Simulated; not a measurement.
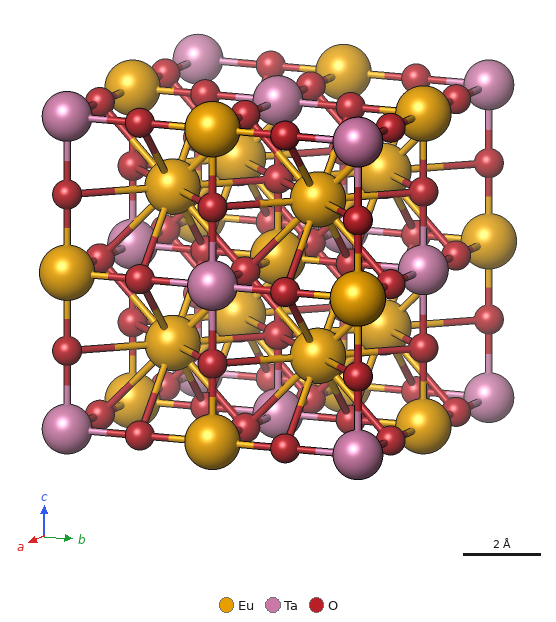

Figure 1. The structure (ball-and-stick view of the cell 4 times as large as that of the calculation, set on its symmetry axes, seen slightly off an axis). An atom can appear more than once, as a periodic image.

Single-point calculation of Eu₃TaO₆ (part 1 of 3)

Eu₃TaO₆ (10 atoms in the cell), computed with DFT PBEsol+U, scalar-relativistic, plane waves, PAW, Ueff = 6 eV on Eu atom 1 f; Ueff = 6 eV on Eu atom 2 f; Ueff = 6 eV on Eu atom 3 f; Ueff = 6 eV on Ta atom 4 d, spin-polarised.

The structure derives from an entry of the Crystallography Open Database. It belongs to a series of runs on one base structure; here: total moment locked. Figures and captions count atoms from 1; the log counts them from 0 in places.

The input
```yaml
crystal:
  lattice:
    - [0.0, 4.15450037, 4.15450037]
    - [4.15450037, 0.0, 4.15450037]
    - [4.15450037, 4.15450037, 0.0]
  atoms:
    - { symbol: Eu, position: [0.5, 0.5, 0.5], spin: 5.4 }
    - { symbol: Eu, position: [0.25, 0.25, 0.25], spin: 5.4 }
    - { symbol: Eu, position: [0.75, 0.75, 0.75], spin: 5.4 }
    - { symbol: Ta, position: [0.0, 0.0, 0.0], spin: 1.8 }
    - { symbol: O, position: [0.75, 0.25, 0.25] }
    - { symbol: O, position: [0.25, 0.75, 0.25] }
    - { symbol: O, position: [0.25, 0.75, 0.75] }
    - { symbol: O, position: [0.75, 0.25, 0.75] }
    - { symbol: O, position: [0.25, 0.25, 0.75] }
    - { symbol: O, position: [0.75, 0.75, 0.25] }
basis:
  ecutwfc: 420
  ecutrho_ratio: 4
kpoints:
  mp_grid: { grid: [4, 4, 4] }
hamiltonian:
  xc: pbesol
  hubbard:
    sites:
      - { site: 0, l: f, u_eff: 6.0, starting_ns: [{ spin: up, occupation_matrix: s0up }, { spin: down, occupation_matrix: s0down }] }
      - { site: 1, l: f, u_eff: 6.0, starting_ns: [{ spin: up, occupation_matrix: s1up }, { spin: down, occupation_matrix: s1down }] }
      - { site: 2, l: f, u_eff: 6.0, starting_ns: [{ spin: up, occupation_matrix: s2up }, { spin: down, occupation_matrix: s2down }] }
      - { site: 3, l: d, u_eff: 6.0, starting_ns: [{ spin: up, occupation_matrix: s3up }, { spin: down, occupation_matrix: s3down }] }
    occupation_matrices:
      s0up:
        matrix:
          - [0.02, 0.0, 0.0, 0.0, 0.0, 0.0, 0.0]
          - [0.0, 0.97, 0.0, 0.0, 0.0, 0.0, 0.0]
          - [0.0, 0.0, 0.97, 0.0, 0.0, 0.0, 0.0]
          - [0.0, 0.0, 0.0, 0.97, 0.0, 0.0, 0.0]
          - [0.0, 0.0, 0.0, 0.0, 0.97, 0.0, 0.0]
          - [0.0, 0.0, 0.0, 0.0, 0.0, 0.97, 0.0]
          - [0.0, 0.0, 0.0, 0.0, 0.0, 0.0, 0.97]
      s0down:
        matrix:
          - [0.02, 0.0, 0.0, 0.0, 0.0, 0.0, 0.0]
          - [0.0, 0.02, 0.0, 0.0, 0.0, 0.0, 0.0]
          - [0.0, 0.0, 0.02, 0.0, 0.0, 0.0, 0.0]
          - [0.0, 0.0, 0.0, 0.02, 0.0, 0.0, 0.0]
          - [0.0, 0.0, 0.0, 0.0, 0.02, 0.0, 0.0]
          - [0.0, 0.0, 0.0, 0.0, 0.0, 0.02, 0.0]
          - [0.0, 0.0, 0.0, 0.0, 0.0, 0.0, 0.02]
      s1up:
        matrix:
          - [0.97, 0.0, 0.0, 0.0, 0.0, 0.0, 0.0]
          - [0.0, 0.97, 0.0, 0.0, 0.0, 0.0, 0.0]
          - [0.0, 0.0, 0.97, 0.0, 0.0, 0.0, 0.0]
          - [0.0, 0.0, 0.0, 0.97, 0.0, 0.0, 0.0]
          - [0.0, 0.0, 0.0, 0.0, 0.02, 0.0, 0.0]
          - [0.0, 0.0, 0.0, 0.0, 0.0, 0.97, 0.0]
          - [0.0, 0.0, 0.0, 0.0, 0.0, 0.0, 0.97]
      s1down:
        matrix:
          - [0.02, 0.0, 0.0, 0.0, 0.0, 0.0, 0.0]
          - [0.0, 0.02, 0.0, 0.0, 0.0, 0.0, 0.0]
          - [0.0, 0.0, 0.02, 0.0, 0.0, 0.0, 0.0]
          - [0.0, 0.0, 0.0, 0.02, 0.0, 0.0, 0.0]
          - [0.0, 0.0, 0.0, 0.0, 0.02, 0.0, 0.0]
          - [0.0, 0.0, 0.0, 0.0, 0.0, 0.02, 0.0]
          - [0.0, 0.0, 0.0, 0.0, 0.0, 0.0, 0.02]
      s2up:
        matrix:
          - [0.97, 0.0, 0.0, 0.0, 0.0, 0.0, 0.0]
          - [0.0, 0.97, 0.0, 0.0, 0.0, 0.0, 0.0]
          - [0.0, 0.0, 0.97, 0.0, 0.0, 0.0, 0.0]
          - [0.0, 0.0, 0.0, 0.97, 0.0, 0.0, 0.0]
          - [0.0, 0.0, 0.0, 0.0, 0.02, 0.0, 0.0]
          - [0.0, 0.0, 0.0, 0.0, 0.0, 0.97, 0.0]
          - [0.0, 0.0, 0.0, 0.0, 0.0, 0.0, 0.97]
      s2down:
        matrix:
          - [0.02, 0.0, 0.0, 0.0, 0.0, 0.0, 0.0]
          - [0.0, 0.02, 0.0, 0.0, 0.0, 0.0, 0.0]
          - [0.0, 0.0, 0.02, 0.0, 0.0, 0.0, 0.0]
          - [0.0, 0.0, 0.0, 0.02, 0.0, 0.0, 0.0]
          - [0.0, 0.0, 0.0, 0.0, 0.02, 0.0, 0.0]
          - [0.0, 0.0, 0.0, 0.0, 0.0, 0.02, 0.0]
          - [0.0, 0.0, 0.0, 0.0, 0.0, 0.0, 0.02]
      s3up:
        matrix:
          - [0.97, 0.0, 0.0, 0.0, 0.0]
          - [0.0, 0.02, 0.0, 0.0, 0.0]
          - [0.0, 0.0, 0.02, 0.0, 0.0]
          - [0.0, 0.0, 0.0, 0.97, 0.0]
          - [0.0, 0.0, 0.0, 0.0, 0.02]
      s3down:
        matrix:
          - [0.02, 0.0, 0.0, 0.0, 0.0]
          - [0.0, 0.02, 0.0, 0.0, 0.0]
          - [0.0, 0.0, 0.02, 0.0, 0.0]
          - [0.0, 0.0, 0.0, 0.02, 0.0]
          - [0.0, 0.0, 0.0, 0.0, 0.02]
    ns_hold: { iters: 8 }
scf:
  occupations: { method: gaussian, width: 0.05 }
  lower_state_search: "off"
  max_iter: 150
output:
  forces: true
  stress: true
  eigenvalues: true
  populations: true
  hubbard:
    sites:
      - { site: 0, l: f }
      - { site: 1, l: f }
      - { site: 2, l: f }
      - { site: 3, l: d }
magnetization:
  spin_polarized: true
  initial_magnetization: 18.0
  spin_locking: { lock_magnetization: hard }
```

Run on 8 threads of AMD EPYC (Zen 5), 32 GiB of memory available, shared host.

Launch command:
```bash
dft run input.yaml --threads 8 --pin off --max-ram 12288MiB --backend cpu --events-out ev --progress --plain --runs-dir out
```

Output
```
Warning: crystal.symmetry: narrowed to the stabiliser of the occupation matrices — unitary ops 48 → 16; lowered by the specified shell (site 0, l: f); largest admitted image defect 1.3e-15, smallest excluded 9.5e-1 — at a splitting's scale: the group the occupation matrices' own texture admits
Warning: output.stress: scf.convergence.dr2_threshold = 1e-7 eV (the SCF's general default) is looser than the 1e-9 eV advised for a printed stress (1e-10 eV for each atom of the cell: 10). What an SCF threshold leaves in a stress goes as its square root, and in the free energy as the threshold itself, and one threshold admits the most on a small cell: of the crystals measured, under no hybrid functional and no lock of the moments, on runs that ended without the residual-converged pass, on stresses that held no estimate of that error, the worst erred by over 100 MPa in a component at 1e-7 eV an atom and by under 5 at 1e-10. Set scf.convergence.dr2_threshold to 1e-9 eV or tighter. The threshold is an SCF's pass mark: one that does not reach it within its budget of iterations ends unconverged, or closes short of it on a stop that the run arms, and scf.convergence.dr2_threshold's page says what that costs each kind of run
Eu: projections on atomic orbitals take those of the free atom [Kr 4d10] 4f7 5s2 5p6 5d0 6s2, of charge +0.00 (hamiltonian.pseudopotentials.projection_atoms); the dataset's partial waves leave at most 1.0e-3 of an orbital's norm unspanned inside its sphere
Ta: projections on atomic orbitals take those of the free atom [Kr 4d10 4f14] 5s2 5p6 5d3 6s2, of charge +0.00 (hamiltonian.pseudopotentials.projection_atoms); the dataset's partial waves leave at most 6.0e-5 of an orbital's norm unspanned inside its sphere
O: projections on atomic orbitals take those of the free atom [He] 2s2 2p4, of charge +0.00 (hamiltonian.pseudopotentials.projection_atoms); the dataset's partial waves leave at most 1.9e-8 of an orbital's norm unspanned inside its sphere
Engine: dft, x86_64-unknown-linux-gnu
Pseudopotentials: kind: paw
Pseudopotential: Eu, paw, valence charge 17, recommended cutoff 420 eV (normal), Eu.paw
Pseudopotential: Ta, paw, valence charge 13, recommended cutoff 420 eV (normal), Ta.paw
Pseudopotential: O, paw, valence charge 6, recommended cutoff 420 eV (normal), O.paw
Functional definition: PBEsol
  exchange = pbesol_x
  correlation = pbesol_c
Crystal: 10 atoms, lattice volume = 143.412 Å³
Basis set: ecut = 420 eV, 2741 PW (Γ), exchange–correlation on 80×80×80 points (8 copies of the dense FFT grid, shifted against one another)
Bands: 71, of which v1, the nominal top of the filled ones, is band 50 counted from 1 (49 counted from 0)
Symmetry: 16 space group operations
k-points: 13 of 64
Non-local potential: Eu, projectors of the file, l = 0: 3, l = 1: 2, l = 2: 2, l = 3: 3
Non-local potential: Ta, projectors of the file, l = 0: 3, l = 1: 2, l = 2: 2, l = 3: 1
Non-local potential: O, projectors of the file, l = 0: 2, l = 1: 2, l = 2: 1
PAW form: soft (Blöchl's): semilocal exchange-correlation on the pseudo side does not see the compensation charge
PAW frozen core: Eu, regenerated for the run's functional, and the local potential with it (the file was generated under x = pbe(κ = 0.804, μ = 0.2195149727645171), c = pbe(β = 0.06672455060314922))
PAW frozen core: Ta, regenerated for the run's functional, and the local potential with it (the file was generated under x = pbe(κ = 0.804, μ = 0.2195149727645171), c = pbe(β = 0.06672455060314922))
PAW frozen core: O, regenerated for the run's functional, and the local potential with it (the file was generated under x = pbe(κ = 0.804, μ = 0.2195149727645171), c = pbe(β = 0.06672455060314922))
PAW one-centre angular grid: Eu, 590 points (default); XC on 64 Gauss nodes
PAW one-centre angular grid: Ta, 590 points (default); XC on 64 Gauss nodes
PAW one-centre angular grid: O, 110 points (default); XC on 64 Gauss nodes
Initial density: superposition of atomic densities (chi_scale 0.1, normalization cell, long waves kept (reshape's long-wave potential 0.07 eV rms))
Starting moments: Σ|m| = 18 μB on 4 of 10 sites
Initial wavefunctions: pseudopotential atomic-orbital guess
Functional: x = pbesol(κ = 0.804, μ = 0.12345679012345678), c = pbesol(β = 0.046)
```

Cost: the run behind this (10 atoms in its input) needed 4.8 s of wall time on 8 threads of AMD EPYC 9R45 (Zen 5). The machine was shared with other jobs. The program was a development build.
